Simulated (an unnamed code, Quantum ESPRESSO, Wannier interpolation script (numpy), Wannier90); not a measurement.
**MgCd: spin Hall conductivity from Wannier functions**

Aim: the intrinsic spin Hall conductivity of MgCd and its change with filling.

Method: PBE, plane waves, spinors with spin–orbit coupling; Wannier interpolation on the unnamed code's states.

## 1. The structure

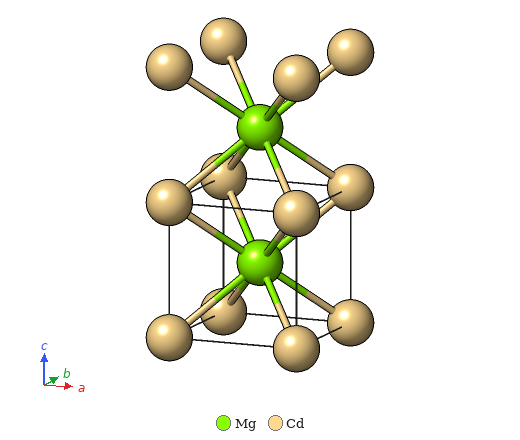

Start, viewed slightly off an axis; magnesium green, cadmium orange. 1×1×2 cells are drawn. Some periodic images of atoms are drawn too.

The cell is taken from the Materials Project. The cell comes from a database of computed structures and need not be a phase that has been made.

## 2. Self-consistent run

Without spin–orbit coupling the spin Hall conductivity of a non-magnetic crystal vanishes, so the run uses two-component states. It also sets the energy scale for the windows of the Wannier step. A path through the zone is solved too, as a test for the model.

The input, input.yaml:

```yaml
crystal:
  lattice:
    - [3.4730962, 0.0, 0.0]
    - [0.0, 3.4730962, 0.0]
    - [0.0, 0.0, 3.4730962]
  atoms:
    - { symbol: Mg, position: [0.5, 0.5, 0.5] }
    - { symbol: Cd, position: [0.0, 0.0, 0.0] }
kpoints:
  mp_grid: { grid: [6, 6, 6] }
  band_path:
    path:
      - [0.0, 0.0, 0.0]
      - [0.0, 0.5, 0.0]
      - [0.5, 0.5, 0.0]
      - [0.0, 0.0, 0.0]
      - [0.5, 0.5, 0.5]
      - [0.0, 0.5, 0.0]
    npoints: 15
scf:
  occupations: { method: fermi_dirac, width: 0.05 }
  n_extra_bands: 14
  max_iter: 120
  lower_state_search: "off"
hamiltonian:
  xc: pbe
  pseudopotentials: { kind: paw_fr, paw: { folder: soft_1 } }
magnetization:
  noncollinear: true
  spin_orbit: true
output:
  write_bands: true
  eigenvalues: true
checkpoint:
  write: ck
```

The run is started by

```bash
$ dft run input.yaml --threads 4 --pin off --max-ram 9216MiB --backend cpu --events-out ev --progress --plain --runs-dir out
```

Numbers of over 12 decimals in the logs are rounded to 6 here.

The log of the run:

```text
scf.n_extra_bands = 14 over 30 filled bands (N_el = 30.0): the run solves 44 bands
Engine: dft, x86_64-unknown-linux-gnu
Pseudopotentials: kind: paw_fr
Pseudopotential: Mg, paw, valence charge 10, recommended cutoff 420 eV (normal), soft_1/Mg.paw
Pseudopotential: Cd, paw, valence charge 20, recommended cutoff 420 eV (normal), soft_1/Cd.paw
Functional definition: PBE
  parameter kappa = 0.804
  parameter beta = 0.066725
  exchange = pbe_x(kappa = kappa, mu = beta*pi^2/3)
  correlation = pbe_c(beta = beta)
non-collinear run that drives no moment, with spin-orbit: no starting moment large enough to seed its density (crystal.atoms[].spin), no starting occupations that ask for one, no magnetisation constraint and no magnetic field, so the semilocal B_xc is pinned to zero
Crystal: 2 atoms, lattice volume = 41.894 Å³
Basis set: ecut = 420 eV, 799 PW (Γ)
Bands: 44, of which v1, the nominal top of the filled ones, is band 30 counted from 1 (29 counted from 0)
Symmetry: 48 space group operations + 48 with time reversal
Magnetic group: BNS 221.93 (UNI 1595), of the structure as read, at distance tolerance 3.5e-5 Å
k-points: 20 of 216
Projection manifold: j_resolved (fully-relativistic pseudo-atomic orbitals)
Non-local potential: Mg, projectors of the file, resolved by j, l = 0: 3, l = 1: 4, l = 2: 2
Non-local potential: Cd, projectors of the file, resolved by j, l = 0: 3, l = 1: 4, l = 2: 4, l = 3: 2
PAW form: soft (Blöchl's): semilocal exchange-correlation on the pseudo side does not see the compensation charge
PAW one-centre angular grid: Mg, 110 points (default); XC on 96 Gauss nodes
PAW one-centre angular grid: Cd, 590 points (default); XC on 64 Gauss nodes
Initial density: superposition of atomic densities (chi_scale 0.1, normalization cell, long waves kept (reshape's long-wave potential 0.00 eV rms))
Initial wavefunctions: pseudopotential atomic-orbital guess
Functional: x = pbe(κ = 0.804, μ = 0.219515), c = pbe(β = 0.066725)
SCF iter   1: F=—  HF=-10181.611383 eV  |F-HF|=—  |Δ(HF+E_count)|=         —  Δρ=4.56e-2  dr2=1.12e0  dr2_m=0.00e0 (ungated)  ethr=3.10e-3  |M|=0.00e0 ∫|m|=0.00e0 μB  |m|>n=0.0e0 m-floor=0.0e0 τ_xc=0.0e0  β_m=0.30  ⟨swp⟩=8.1  Hψ=2160  notcnv=0  defer=24
preconditioner: auto → Resta (q_TF=auto, 2.581 Å⁻¹)  ε∞=3.5  [insulator: Δε(μ)=0.310 eV  Ē_g=13.536 eV  σ=0.050 eV  W_gap=0.58  n_scr=18 (ndim 8)  ℏωp=21.5 eV  f_vac=0.000  D(μ)=1.10/eV (n_scr^D=6)  ε∞_Penn≈3.5]
spin=Noncollinear: Resta preconditioning applied to the charge; magnetization (m_x, m_y, m_z) channels mix plain (no charge-response kernel on spin).
SCF iter   2: F=—  HF=-10181.362020 eV  |F-HF|=—  |Δ(HF+E_count)|=   2.49e-1  Δρ=2.36e-2  dr2=3.30e-1  dr2_m=0.00e0 (ungated)  ethr=3.10e-3  |M|=0.00e0 ∫|m|=0.00e0 μB  |m|>n=0.0e0 m-floor=0.0e0 τ_xc=0.0e0  β_m=0.46  ⟨swp⟩=2.0  Hψ=602  notcnv=0  defer=120
SCF iter   3: F=—  HF=-10181.275341 eV  |F-HF|=—  |Δ(HF+E_count)|=   8.67e-2  Δρ=7.68e-3  dr2=1.91e-2  dr2_m=0.00e0 (ungated)  ethr=1.10e-3  |M|=0.00e0 ∫|m|=0.00e0 μB  |m|>n=0.0e0 m-floor=0.0e0 τ_xc=0.0e0  β_m=0.65  ⟨swp⟩=2.1  Hψ=596  notcnv=0  defer=120
SCF iter   4: F=—  HF=-10181.273815 eV  |F-HF|=—  |Δ(HF+E_count)|=   1.53e-3  Δρ=1.13e-3  dr2=4.54e-4  dr2_m=0.00e0 (ungated)  ethr=6.36e-5  |M|=0.00e0 ∫|m|=0.00e0 μB  |m|>n=0.0e0 m-floor=0.0e0 τ_xc=0.0e0  β_m=0.83  ⟨swp⟩=2.0  Hψ=852  notcnv=0  defer=124
SCF iter   5: F=—  HF=-10181.274055 eV  |F-HF|=—  |Δ(HF+E_count)|=   2.40e-4  Δρ=4.09e-4  dr2=5.90e-5  dr2_m=0.00e0 (ungated)  ethr=1.51e-6  |M|=0.00e0 ∫|m|=0.00e0 μB  |m|>n=0.0e0 m-floor=0.0e0 τ_xc=0.0e0  β_m=0.91  ⟨swp⟩=2.0  Hψ=486  notcnv=0  defer=124
SCF iter   6: F=—  HF=-10181.274050 eV  |F-HF|=—  |Δ(HF+E_count)|=   4.97e-6  Δρ=4.68e-5  dr2=8.57e-7  dr2_m=0.00e0 (ungated)  ethr=1.97e-7  |M|=0.00e0 ∫|m|=0.00e0 μB  |m|>n=0.0e0 m-floor=0.0e0 τ_xc=0.0e0  β_m=0.96  ⟨swp⟩=2.0  Hψ=516  notcnv=0  defer=124
SCF iter   7: F=-10181.274050 eV  HF=-10181.274050 eV  |F-HF|=2.41e-8  |Δ(HF+E_count)|=   4.21e-8  Δρ=9.32e-6  dr2=1.06e-8  dr2_m=0.00e0 (ungated)  ethr=3.33e-10  |M|=0.00e0 ∫|m|=0.00e0 μB  |m|>n=0.0e0 m-floor=0.0e0 τ_xc=0.0e0  ⟨swp⟩=10.3  Hψ=1842  notcnv=0
SCF 1 converged in 7 iterations: F = -10181.274050 eV  dr2 = 1.06e-8
  greatest PAW one-centre occupation: 1.000 electrons in one spin orbital (limit 2), on the Cd atom at site 1 (counted from 0), in its partial waves of l = 0
NSCF: frozen V_eff on 76 k-points
SCF converged after 7 iterations
Magnetization: |M| = 0.0000 μB,  M = (+0.0000, +0.0000, +0.0000) μB
Absolute magnetization: 0.0000 μB (∫|m|)
  site 0: m = (+0.0000, +0.0000, +0.0000) μB, |m| = 0.0000 μB  (R = 1.24 Å)
  site 1: m = (+0.0000, +0.0000, +0.0000) μB, |m| = 0.0000 μB  (R = 1.24 Å)
Free energy (F): -10181.274050 eV
Harris-Foulkes:  -10181.274050 eV  (|F-HF|=2.41e-8)
Internal energy: -10181.266329 eV  (E = F + TS)
E sigma→0 (E₀):  -10181.270189 eV
Entropy (-TS):   -0.007721 eV (-3.861 meV/atom)
Fermi energy:    10.880654 eV
--- Per-component energies (eV) ---
  E_band       = -779.960210
  E_kinetic    = 509.747818
  E_local      = -4853.915649  (includes V_loc(G=0)·N_el)
  E_nonlocal   = 312.620328
  E_hartree    = 2039.869437
  E_xc         = -183.841274
  E_vxc        = -231.374016  (∫ρ·V_xc dr)
  E_paw        = -4399.875777  (= ΣΔE_a)
  E_vpaw       = -596.777559  (= ΣTr[D̂ρ^β])
  E_aug_tail   = 0.000169  (compensation charges beyond the density's cutoff)
  E_ewald      = -3605.871380
  E_smearing   = -0.007721  (= −TS)
  E_closure    = -0.000000  (closes the sum)
  Σ components = -10181.274050   (vs F -10181.274050, Δ=0.00e0)
--- Band table (eV; the first three rows and the last of 20) ---
  k-point 0: bands = [... 26 lower, 2.5634, 2.5634, 14.4244, 14.4244, 14.7401, 14.7401, 14.7401, 14.7401, ... 10 higher]
  k-point 1: bands = [... 26 lower, 2.9413, 2.9413, 11.8711, 11.8711, 14.9349, 14.9349, 15.1477, 15.1477, ... 10 higher]
  k-point 2: bands = [... 26 lower, 4.1116, 4.1116, 8.6989, 8.6989, 16.0464, 16.0464, 16.2812, 16.2812, ... 10 higher]
  k-point 19: bands = [... 26 lower, 11.4377, 11.4377, 11.8023, 11.8023, 11.8023, 11.8023, 12.3164, 12.3164, ... 10 higher]
```

It took 4.5 s on 4 threads of Intel Xeon Platinum 8488C (Sapphire Rapids), shared host; peak memory 0.47 GiB; 16 s of CPU time.

Numbers from this step:

```
Fermi energy : 10.88 eV
```

The run, held to time reversal, converged; its Fermi energy lies at 10.88 eV on this program's zero.

## 3. The Wannier set

The dense sums are done on a tight-binding model made from this coarse mesh. The frozen window covers the Fermi energy, where the model has to be best; the outer window reaches high to give the trial orbitals states to project on.

Trial orbitals: Mg 3s, Mg 3p, Cd 5s, Cd 5p and Cd 4d (26 spinor functions). The windows are counted from the Fermi energy of the run before: outer to 32.7 eV above it, frozen to 2.9 eV.

input.yaml, the sections that differ from step 2:

```yaml
kpoints:
  mp_grid: { grid: [6, 6, 6] }
checkpoint:
  read: ck
output:
  wannier:
    kmesh: [4, 4, 4]
    projections:
      - { species: Mg, l: s, shell: 3 }
      - { species: Mg, l: p, shell: 3 }
      - { species: Cd, l: s, shell: 5 }
      - { species: Cd, l: p, shell: 5 }
      - { species: Cd, l: d, shell: 4 }
    seedname: w
    disentanglement: { window: [1.22, 43.62], frozen_window: [1.22, 13.74] }
# crystal, scf, hamiltonian, magnetization: as in step 2
```

The log of the run:

```text
Mg: the file doesn't list 3p, so it is added from the neutral free atom; the dataset's partial waves leave at most 1.3e-2 of an orbital's norm unspanned inside its sphere
Cd: the file doesn't list 5p, so it is added from the neutral free atom; the dataset's partial waves leave at most 4.7e-3 of an orbital's norm unspanned inside its sphere
[...]
Crystal: 2 atoms, lattice volume = 41.894 Å³
Basis set: ecut = 420 eV, 799 PW (Γ)
Bands: 44, of which v1, the nominal top of the filled ones, is band 30 counted from 1 (29 counted from 0)
Symmetry: 48 space group operations + 48 with time reversal
[...]
k-points: 20 of 216
Projection manifold: j_resolved (fully-relativistic pseudo-atomic orbitals)
[...]
Stability of the state it starts from, as read at its close in the noncollinear treatment: not read negative (Ritz values of 1 − χ₀K, real part plus size of imaginary part, from 0.97 to 1.2, by its mixing steps under the symmetry group of the SCF that read it)
[...]
iter 1 solved again at ethr=1.30e-7 eV; its pass at ethr=3.10e-3 eV (dr2=3.91e-5 eV) is discarded
SCF iter   1: F=—  HF=-10181.274050 eV  |F-HF|=—  |Δ(HF+E_count)|=         —  Δρ=9.31e-6  dr2=1.06e-8  dr2_m=0.00e0 (ungated)  ethr=1.30e-7  |M|=0.00e0 ∫|m|=0.00e0 μB  |m|>n=0.0e0 m-floor=0.0e0 τ_xc=0.0e0  β_m=0.30  ⟨swp⟩=3.8  Hψ=3309  notcnv=0  defer=2
eigensolver tolerance schedule: the retry pair's looser diagonalisation over-reported the residual by 3696.58 of it (diagonalisation noise at 0.18 of the residual, at the tolerance the schedule requests for it); recorded, not acted on — ethr = c·dr2/N_el stays at c = 1.0e-1
[...]
SCF iter   2: F=-10181.274050 eV  HF=-10181.274050 eV  |F-HF|=6.50e-9  |Δ(HF+E_count)|=   3.42e-7  Δρ=5.74e-6  dr2=4.61e-9  dr2_m=0.00e0 (ungated)  ethr=3.52e-11  |M|=0.00e0 ∫|m|=0.00e0 μB  |m|>n=0.0e0 m-floor=0.0e0 τ_xc=0.0e0  ⟨swp⟩=7.2  Hψ=1473  notcnv=0
SCF 1 converged in 2 iterations: F = -10181.274050 eV  dr2 = 4.61e-9
[...]
NSCF: frozen V_eff on 12 k-points
WARN: eigensolver did not converge in 4 slots of this pass, the one above among them; of largest residual over every band (k=0): 4 band(s) unlocked (lowest unlocked band 40, counted from 0; max residual 2.13e-3 eV among the unlocked bands, 2.13e-3 eV over every band); of lowest unlocked band (k=0): band 40
the Wannier pass solved 12 of the 64 points of its mesh, and has the states at the others by symmetry: states obtained by the crystal's operations at points that were solved too leave a residual of 4.89e-13 eV (read by the count's bands and the next), within 5.56e-6 eV
[...]
SCF converged after 2 iterations
Magnetization: |M| = 0.0000 μB,  M = (+0.0000, +0.0000, +0.0000) μB
Absolute magnetization: 0.0000 μB (∫|m|)
  site 0: m = (+0.0000, +0.0000, +0.0000) μB, |m| = 0.0000 μB  (R = 1.24 Å)
  site 1: m = (+0.0000, +0.0000, +0.0000) μB, |m| = 0.0000 μB  (R = 1.24 Å)
Free energy (F): -10181.274050 eV
[...]
Internal energy: -10181.266329 eV  (E = F + TS)
E sigma→0 (E₀):  -10181.270189 eV
Entropy (-TS):   -0.007721 eV (-3.861 meV/atom)
Fermi energy:    10.880655 eV
[...]
--- Band table (eV; the first three rows and the last of 20) ---
  k-point 0: bands = [... 26 lower, 2.5634, 2.5634, 14.4244, 14.4244, 14.7401, 14.7401, 14.7401, 14.7401, ... 10 higher]
  k-point 1: bands = [... 26 lower, 2.9413, 2.9413, 11.8711, 11.8711, 14.9349, 14.9349, 15.1477, 15.1477, ... 10 higher]
  k-point 2: bands = [... 26 lower, 4.1116, 4.1116, 8.6989, 8.6989, 16.0464, 16.0464, 16.2812, 16.2812, ... 10 higher]
  k-point 19: bands = [... 26 lower, 11.4377, 11.4377, 11.8023, 11.8023, 11.8023, 11.8023, 12.3164, 12.3164, ... 10 higher]
```

Wall time 9.2 s (4 threads); peak memory 0.58 GiB; 26 s of CPU time.

The run warns that some states missed the solver's threshold; the test on the path below shows whether that reached the model.

The run wrote the overlaps, projections and energies for the next step.

## 4. Interpolation on dense meshes

The spin Berry curvature peaks sharply where spin–orbit coupling splits states near the Fermi energy, so the sum is repeated on finer meshes, and a temperature smooths the occupation step.

A script picks the subspace from the projections, lowers the spread by a short descent, and takes spin and orbital operators from the orthonormalised projections. Pairs of states closer than 0.02 eV are damped in the spin and orbital sums (the key broadening serves the optics alone). Meshes are rounded to multiples of the Wannier mesh, and the results are averaged over the point group, which imposes its zeros and equalities. The tops of the windows are set anew from the energies on the Wannier mesh. The key l_leaves_out drops the listed p shells from the orbital operator. 

The input, berry.in:

```
seed = w
model = projections
fermi_energy = 10.88065
temperature = 300
threads = 4
electrons = 14
meshes = 28 28 28  60 60 60  92 92 92
reduce_mesh = true
outer_window = 1.22 41.08
frozen_window = 1.22 13.88
subspace_iterations = 15
spread_steps = 150
start = atomic
l_leaves_out = 2 4  # p shells of the metals
broadening = 0.1
bands_file = bands.tsv
path = 0 0 0  0 0.5 0  0.5 0.5 0  0 0 0  0.5 0.5 0.5  0 0.5 0
check_window = 1.5
```

The run is started by

```bash
$ python berry.py berry.in
```

The log of the run:

```text
Wannier interpolation of Berry-phase quantities

 bands 88, functions 26, k-points 64 (4 4 4), neighbours 6
 states in the outer window: 52 to 70; frozen: 12 to 24
 subspace: Omega_I = 24.1123 A^2 after 15 iterations; least singular value of the projections 1.45e-01; spread descent 26 steps; share on the trial orbitals 0.9882
 total spread 38.9388 A^2
   n      centre (A)                     spread (A^2)
   1    1.7365    1.7365    1.7365     2.0109
   2    1.7365    1.7365    1.7365     2.0109
   3    1.7365    1.7365    1.7365     1.9635
   4    1.7365    1.7365    1.7365     1.9635
   5    1.7365    1.7365    1.7365     1.9635
   6    1.7365    1.7365    1.7365     1.9635
[...]
sums are averaged over 96 operations of the point group (48 with time reversal)
 Fermi level of the model for 14 electrons at 300 K: 10.7956 eV (-85 meV from the typed one)

 bands on the path within 1.5 eV of the Fermi level: miss against the run's own, r.m.s. 157.4 meV, largest 394 meV (270 levels)
 model ready after 6 s

 anomalous Hall conductivity at the Fermi level (S/cm)
   mesh            T = 0: yz          zx          xy    |  T: yz          zx          xy       seconds   points summed
   28   28   28          0.0         0.0         0.0  |         0.0         0.0         0.0      10.1     21952
   60   60   60          0.0         0.0         0.0  |         0.0         0.0         0.0       2.9      7680
   92   92   92          0.0         0.0         0.0  |         0.0         0.0         0.0       7.8     23296
 mesh 28 28 28: spin Hall z:xy x:yz y:zx      -1.7      -1.7      -1.7; orbital      74.2      74.2      74.2; Nernst   0.000   0.000   0.000
 mesh 60 60 60: spin Hall z:xy x:yz y:zx       9.0       9.0       9.0; orbital      75.3      75.3      75.3; Nernst   0.000   0.000   0.000
 mesh 92 92 92: spin Hall z:xy x:yz y:zx       5.4       5.4       5.4; orbital      75.1      75.1      75.1; Nernst   0.000   0.000   0.000
 largest part removed by the averaging on the shifted mesh 28 28 28 (noise of model and mesh): ahc 0, shc 8, ohc 4

 at the Fermi level, T = 300 K: states below 14.000, density of states 0.649 /eV a cell
[...]
plasma energies xx yy zz (eV):    8.712    8.712    8.712
[...]
spin Hall conductivity ((hbar/e) S/cm); rows current, columns field
   x         0.0        0.0        0.0
             0.0        0.0        5.4
             0.0       -5.4        0.0
   y         0.0        0.0       -5.4
             0.0        0.0        0.0
             5.4        0.0        0.0
   z         0.0        5.4        0.0
            -5.4        0.0        0.0
             0.0        0.0        0.0
 orbital (atom-centred) Hall conductivity ((hbar/e) S/cm); rows current, columns field
   x         0.0        0.0        0.0
             0.0        0.0       75.1
             0.0      -75.1        0.0
   y         0.0        0.0      -75.1
             0.0        0.0        0.0
            75.1        0.0        0.0
   z         0.0       75.1        0.0
           -75.1        0.0        0.0
             0.0        0.0        0.0
[...]
done after 27 s
```

It took 27 s on 4 threads; peak memory 0.28 GiB; 92 s of CPU time.

The model misses the run's bands near the Fermi energy by more than 50 meV r.m.s. or 400 meV, so its sums are not taken as properties.

Numbers from this step:

- least singular value of the projections: 0.1447
- miss along the path near the Fermi energy, r.m.s.: 0.1574 eV
- miss along the path near the Fermi energy, largest: 0.3939 eV

## 5. Results

| Property | Result |
| --- | --- |
| Hall conductivities | none obtained |

**Reading.** No Hall value is taken from this chain: the model missed its limits, as told above.

[Logs and program files are shortened in this print: banners, set-up blocks, solver, clock and traceback lines can be left out without a mark of their own.]

[Logs are printed without paths, hosts, clocks, repeated set-up lines and the standing remarks that a program may print on its own settings, such as how far it seeks lower states.]

[Hosts, paths, dates, database ids (printed as entryN), source tags and the programs' standing remarks are cut or masked in the printed files.]

[Where a cell is said to come from a database of computed structures, the database is the Materials Project.]

[Lattice constants of own cells that a recipe calls measured were typed without a cited source.]

[This study's Quantum ESPRESSO runs used version 7.5.]
